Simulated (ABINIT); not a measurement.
# Al2Pt (Fm-3m) in ABINIT: notebook

The runs below take Al2Pt through single point, with PBEsol.

All numbers are computed with ABINIT 10.8.3 (patched build); they aren't measurements. Logs are shortened: lines on timing, memory, paths and dates and some standing lists are left out, and cuts for length are marked. The log counts tension as positive stress, the text compression.

### Step 1. The cell of the first run

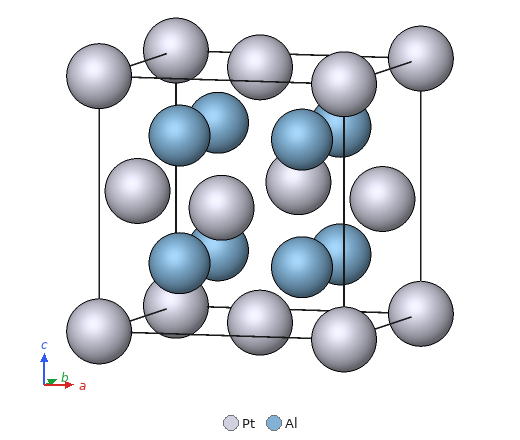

The structure, seen slightly off an axis (platinum light grey, aluminium light blue).

### Step 2. Single point, PBEsol, 17.20 Å³/atom (biaxial strain of 0 %)

The input, run.abi:

```
pp_dirpath "./"
pseudos "Pt.GGA_PBE-JTH.xml, Al.GGA_PBE-JTH.xml"

acell 4.1790010768 4.1790010768 4.1790010768 Angstrom
rprim
     0.0000000000     0.7071067812     0.7071067812
     0.7071067812     0.0000000000     0.7071067812
     0.7071067812     0.7071067812     0.0000000000
ntypat 2
znucl 78 13
natom 3
typat 1 2 2
xcart
     0.0000000000     0.0000000000     0.0000000000
     8.3762110474     8.3762110474     8.3762110474
     2.7920703491     2.7920703491     2.7920703491

ecut 16.0
pawecutdg 32.0
pawxcdev 0

kptopt 1
ngkpt 8 8 8
nshiftk 1
shiftk 0.0 0.0 0.0

ixc -116133

nband 12
occopt 3
tsmear 0.05 eV

nstep 100
tolvrs 1.0e-9

iomode 3
prtwf 0
prtden 0
prteig 0
prtebands 0
enunit 1
```

Potentials or basis: JTH PAW PBE v2.0.

Run with:

```bash
$ abinit run.abi > log 2>&1
```

run.abo:

```text
.Version 10.8.3 of ABINIT
 Symmetries : space group Fm -3 m (#225); Bravais cF (face-center cubic)
================================================================================
 Values of the parameters that define the memory need of the present run
     intxc =       0    ionmov =       0      iscf =      17    lmnmax =      18
     lnmax =       6     mgfft =      30  mpssoang =       3    mqgrid =    3001
     natom =       3  nloc_mem =       2    nspden =       1   nspinor =       1
    nsppol =       1      nsym =      48    n1xccc =       1    ntypat =       2
    occopt =       3   xclevel =       2
       mpw =        1074          nfft =       27000          nkpt =          29
 PAW method is used; the additional fine FFT grid is defined by:
   mgfftf=        45    nfftf =     91125
================================================================================
================================================================================

--------------------------------------------------------------------------------
------------- Echo of variables that govern the present computation ------------
--------------------------------------------------------------------------------
 -outvars: echo values of preprocessed input variables --------
            acell      7.8971675150E+00  7.8971675150E+00  7.8971675150E+00 Bohr
              amu      1.95080000E+02  2.69815390E+01
             ecut      1.60000000E+01 Hartree
           enunit           1
              ixc     -116133
         kptrlatt        8    0    0      0    8    0      0    0    8
          kptrlen      6.31773401E+01
            natom           3
            nband          12
            ngfft          30      30      30
          ngfftdg          45      45      45
             nkpt          29
            nstep         100
             nsym          48
           ntypat           2
           occopt           3
        pawecutdg      3.20000000E+01 Hartree
         pawxcdev           0
           prtden           0
        prtebands           0
           prteig           0
            prtwf           0
            rprim      0.0000000000E+00  7.0710678120E-01  7.0710678120E-01
                       7.0710678120E-01  0.0000000000E+00  7.0710678120E-01
                       7.0710678120E-01  7.0710678120E-01  0.0000000000E+00
          spgroup         225
           tolvrs      1.00000000E-09
           tsmear      1.83746611E-03 Hartree
            typat      1  2  2
           useylm           1
           xangst      0.0000000000E+00  0.0000000000E+00  0.0000000000E+00
                       4.4325000001E+00  4.4325000001E+00  4.4325000001E+00
                       1.4775000000E+00  1.4775000000E+00  1.4775000000E+00
            xcart      0.0000000000E+00  0.0000000000E+00  0.0000000000E+00
                       8.3762110532E+00  8.3762110532E+00  8.3762110532E+00
                       2.7920703511E+00  2.7920703511E+00  2.7920703511E+00
             xred      0.0000000000E+00  0.0000000000E+00  0.0000000000E+00
                       7.5000000000E-01  7.5000000000E-01  7.5000000000E-01
                       2.5000000000E-01  2.5000000000E-01  2.5000000000E-01
            znucl       78.00000   13.00000

================================================================================

 chkinp: Checking input parameters for consistency.

================================================================================
== DATASET  1 ==================================================================

--- !DatasetInfo
iteration_state: {dtset: 1, }
dimensions: {natom: 3, nkpt: 29, mband: 12, nsppol: 1, nspinor: 1, nspden: 1, mpw: 1074, }
cutoff_energies: {ecut:  16.0, pawecutdg:  32.0, }
electrons: {nelect:   1.60000000E+01, charge:   0.00000000E+00, occopt:   3.00000000E+00, tsmear:   1.83746611E-03, }
meta: {optdriver: 0, ionmov: 0, optcell: 0, iscf: 17, paral_kgb: 0, }
...

 Real(R)+Recip(G) space primitive vectors, cartesian coordinates (Bohr,Bohr^-1):
 R(1)=  0.0000000  5.5841407  5.5841407  G(1)= -0.0895393  0.0895393  0.0895393
 R(2)=  5.5841407  0.0000000  5.5841407  G(2)=  0.0895393 -0.0895393  0.0895393
 R(3)=  5.5841407  5.5841407  0.0000000  G(3)=  0.0895393  0.0895393 -0.0895393
 Unit cell volume ucvol=  3.4825636E+02 bohr^3
 Angles (23,13,12)=  6.00000000E+01  6.00000000E+01  6.00000000E+01 degrees

 Coarse grid specifications (used for wave-functions):

 getcut: wavevector=  0.0000  0.0000  0.0000  ngfft=  30  30  30
         ecut(hartree)=     16.000   => boxcut(ratio)=   2.11206

 Fine grid specifications (used for densities):

 getcut: wavevector=  0.0000  0.0000  0.0000  ngfft=  45  45  45
         ecut(hartree)=     32.000   => boxcut(ratio)=   2.18797

[... 61 lines left out ...]
comment   : Summary of ground state results
lattice_vectors:
- [  0.0000000,   5.5841407,   5.5841407, ]
- [  5.5841407,   0.0000000,   5.5841407, ]
- [  5.5841407,   5.5841407,   0.0000000, ]
lattice_lengths: [   7.89717,    7.89717,    7.89717, ]
lattice_angles: [ 60.000,  60.000,  60.000, ] # degrees, (23, 13, 12)
lattice_volume:   3.4825636E+02
convergence: {deltae:  2.483E-12, res2:  9.581E-10, residm:  1.860E-05, diffor: null, }
etotal    :  -3.13730684E+01
entropy   :   0.00000000E+00
fermie    :   2.82973679E-01
cartesian_stress_tensor: # hartree/bohr^3
- [  2.39538269E-05,   0.00000000E+00,   0.00000000E+00, ]
- [  0.00000000E+00,   2.39538269E-05,   0.00000000E+00, ]
- [  0.00000000E+00,   0.00000000E+00,   2.39538269E-05, ]
pressure_GPa:  -7.0475E-01
xred      :
- [  0.0000E+00,   0.0000E+00,   0.0000E+00, Pt]
- [  7.5000E-01,   7.5000E-01,   7.5000E-01, Al]
- [  2.5000E-01,   2.5000E-01,   2.5000E-01, Al]
cartesian_forces: # hartree/bohr
- [ -0.00000000E+00,   7.53429827E-31,  -5.02286551E-31, ]
- [ -1.31850220E-30,   5.65072370E-31,   1.19293056E-30, ]
- [  1.31850220E-30,  -1.31850220E-30,  -6.90644008E-31, ]
force_length_stats: {min:   9.05509957E-31, max:   1.98843789E-30, mean:   1.58654943E-30, }
...

 Integrated electronic density in atomic spheres:
 ------------------------------------------------
 Atom  Sphere_radius  Integrated_density
    1        2.51622          8.89041816
    2        1.90363          0.75187868
    3        1.90363          0.75187868

================================================================================

 ----iterations are completed or convergence reached----

 Mean square residual over all n,k,spin=   16.497E-08; max=  18.601E-06
 reduced coordinates (array xred) for    3 atoms
       0.000000000000      0.000000000000      0.000000000000
       0.750000000000      0.750000000000      0.750000000000
       0.250000000000      0.250000000000      0.250000000000
 rms dE/dt=  6.3497E-30; max dE/dt=  1.2622E-29; dE/dt below (all hartree)
    1       0.000000000000      0.000000000000      0.000000000000
    2      -0.000000000000     -0.000000000000      0.000000000000
    3       0.000000000000     -0.000000000000      0.000000000000

 cartesian coordinates (angstrom) at end:
    1      0.00000000000000     0.00000000000000     0.00000000000000
    2      4.43250000007107     4.43250000007107     4.43250000007107
    3      1.47750000002369     1.47750000002369     1.47750000002369

 cartesian forces (hartree/bohr) at end:
    1     -0.00000000000000     0.00000000000000    -0.00000000000000
    2     -0.00000000000000     0.00000000000000     0.00000000000000
    3      0.00000000000000    -0.00000000000000    -0.00000000000000
 frms,max,avg= 9.5769815E-31 1.3185022E-30   0.000E+00  0.000E+00  0.000E+00 h/b

 cartesian forces (eV/Angstrom) at end:
    1     -0.00000000000000     0.00000000000000    -0.00000000000000
    2     -0.00000000000000     0.00000000000000     0.00000000000000
    3      0.00000000000000    -0.00000000000000    -0.00000000000000
 frms,max,avg= 4.9246819E-29 6.7800109E-29   0.000E+00  0.000E+00  0.000E+00 e/A
 length scales=  7.897167515026  7.897167515026  7.897167515026 bohr
              =  4.179001076800  4.179001076800  4.179001076800 angstroms
 Fermi (or HOMO) energy (eV) =   7.70011   Average Vxc (eV)= -10.25141
 Eigenvalues (   eV  ) for nkpt=  29  k points:
 kpt#   1, nband= 12, wtk=  0.00195, kpt=  0.0000  0.0000  0.0000 (reduced coord)
  -2.51158    2.67619    2.67619    2.67619    4.03512    4.03512   10.76654   11.54879
  11.54879   11.54879   13.14561   13.14561
 prteigrs : prtvol=0 or 1, do not print more k-points.

--- !EnergyTerms
iteration_state     : {dtset: 1, }
comment             : Components of total free energy in Hartree
kinetic             :  8.98167902957619E+00
hartree             :  6.35140705717256E+00
xc                  : -4.97104028302341E+00
Ewald energy        : -2.94074445878258E+01
psp_core            :  1.12967073939002E+00
local_psp           : -1.78882938743081E+01
PAW spherical_terms :  4.43142864223630E+00
internal            : -3.13725932767823E+01
'-kT*entropy'       : -4.48682935083349E-04
total_energy        : -3.13730419597173E+01
total_energy_eV     : -8.53703962477237E+02
...

--- !EnergyTermsDC
iteration_state     : {dtset: 1, }
comment             : '"Double-counting" decomposition of free energy'
band_energy         :  2.03559827822632E+00
Ewald energy        : -2.94074445878258E+01
psp_core            :  1.12967073939002E+00
xc_dc               : -5.81621153322655E+00
PAW spherical_terms :  6.85767349146650E-01
internal            : -3.13726197542894E+01
'-kT*entropy'       : -4.48682935083349E-04
total_energy_dc     : -3.13730684372245E+01
total_energy_dc_eV  : -8.53704682966910E+02
...

--- !EnergyTermsWithPAWCore
iteration_state     : {dtset: 1, }
comment             : 'Components of total free energy, including PAW core contributions'
Total energy        : -1.88934608697573E+04
Total energy DC     : -1.88934608962348E+04
Total energy (eV)   : -5.14117261250293E+05
Total energy DC (eV): -5.14117261970783E+05
...

 Cartesian components of stress tensor (hartree/bohr^3)
  sigma(1 1)=  2.39538269E-05  sigma(3 2)=  0.00000000E+00
  sigma(2 2)=  2.39538269E-05  sigma(3 1)=  0.00000000E+00
  sigma(3 3)=  2.39538269E-05  sigma(2 1)=  0.00000000E+00

-Cartesian components of stress tensor (GPa)         [Pressure= -7.0475E-01 GPa]
- sigma(1 1)=  7.04745918E-01  sigma(3 2)=  0.00000000E+00
- sigma(2 2)=  7.04745918E-01  sigma(3 1)=  0.00000000E+00
- sigma(3 3)=  7.04745918E-01  sigma(2 1)=  0.00000000E+00

== END DATASET(S) ==============================================================
================================================================================

 -outvars: echo values of variables after computation  --------
            acell      7.8971675150E+00  7.8971675150E+00  7.8971675150E+00 Bohr
           etotal     -3.1373068437E+01
            fcart     -0.0000000000E+00  7.5342982664E-31 -5.0228655110E-31
                      -1.3185021966E-30  5.6507236998E-31  1.1929305589E-30
                       1.3185021966E-30 -1.3185021966E-30 -6.9064400776E-31
            rprim      0.0000000000E+00  7.0710678120E-01  7.0710678120E-01
                       7.0710678120E-01  0.0000000000E+00  7.0710678120E-01
                       7.0710678120E-01  7.0710678120E-01  0.0000000000E+00
           strten      2.3953826888E-05  2.3953826888E-05  2.3953826888E-05
                       0.0000000000E+00  0.0000000000E+00  0.0000000000E+00
           xangst      0.0000000000E+00  0.0000000000E+00  0.0000000000E+00
                       4.4325000001E+00  4.4325000001E+00  4.4325000001E+00
                       1.4775000000E+00  1.4775000000E+00  1.4775000000E+00
             xred      0.0000000000E+00  0.0000000000E+00  0.0000000000E+00
                       7.5000000000E-01  7.5000000000E-01  7.5000000000E-01
                       2.5000000000E-01  2.5000000000E-01  2.5000000000E-01
 Calculation completed.
```

Wall time 64 s (1 thread of Arm Neoverse N1, shared host); peak memory 0.12 GiB.

What came out:

```yaml
Free_energy: -853.7047 eV
Pressure: -0.7 GPa
Band_gap_on_the_k_mesh: none (metal or under the smearing width)
Valence_electrons_inside_the_program's_atomic_spheres: Pt 8.89; Al 0.75
```

Caveat: the PAW data sets were made with another functional, which shifts forces and pressure a little.

### Step 3. Single point, PBEsol, 16.52 Å³/atom (biaxial strain of -2 %)

The input, run.abi:

```
pp_dirpath "./"
pseudos "Pt.GGA_PBE-JTH.xml, Al.GGA_PBE-JTH.xml"

acell 4.1374221213 4.1374221213 4.0954210553 Angstrom
rprim
     0.0000000000     0.6999285824     0.7142128391
     0.6999285824     0.0000000000     0.7142128391
     0.7071067812     0.7071067812     0.0000000000
ntypat 2
znucl 78 13
natom 3
typat 1 2 2
xcart
     0.0000000000     0.0000000000     0.0000000000
     8.2086868265     8.2086868265     8.3762110474
     2.7362289422     2.7362289422     2.7920703491
chkprim 0
chksymtnons 0
tolsym 1.0e-6

ecut 16.0
pawecutdg 32.0
pawxcdev 0

kptopt 1
ngkpt 8 8 8
nshiftk 1
shiftk 0.0 0.0 0.0

ixc -116133

nband 12
occopt 3
tsmear 0.05 eV

nstep 100
tolvrs 1.0e-9

iomode 3
prtwf 0
prtden 0
prteig 0
prtebands 0
enunit 1
```

Potentials or basis: JTH PAW PBE v2.0.

Run with:

```bash
$ abinit run.abi > log 2>&1
```

Wall time 90 s (1 thread of Arm Neoverse N1, shared host); peak memory 0.13 GiB.

Results (log left out):

| Property | Result |
| --- | --- |
| Free energy | -853.6731 eV |
| Pressure | 5.3 GPa |
| Band gap on the k mesh | none (metal or under the smearing width) |
| Valence electrons inside the program's atomic spheres | Pt 8.94; Al 0.76 |

Caveat: the PAW data sets were made with another functional, which shifts forces and pressure a little.
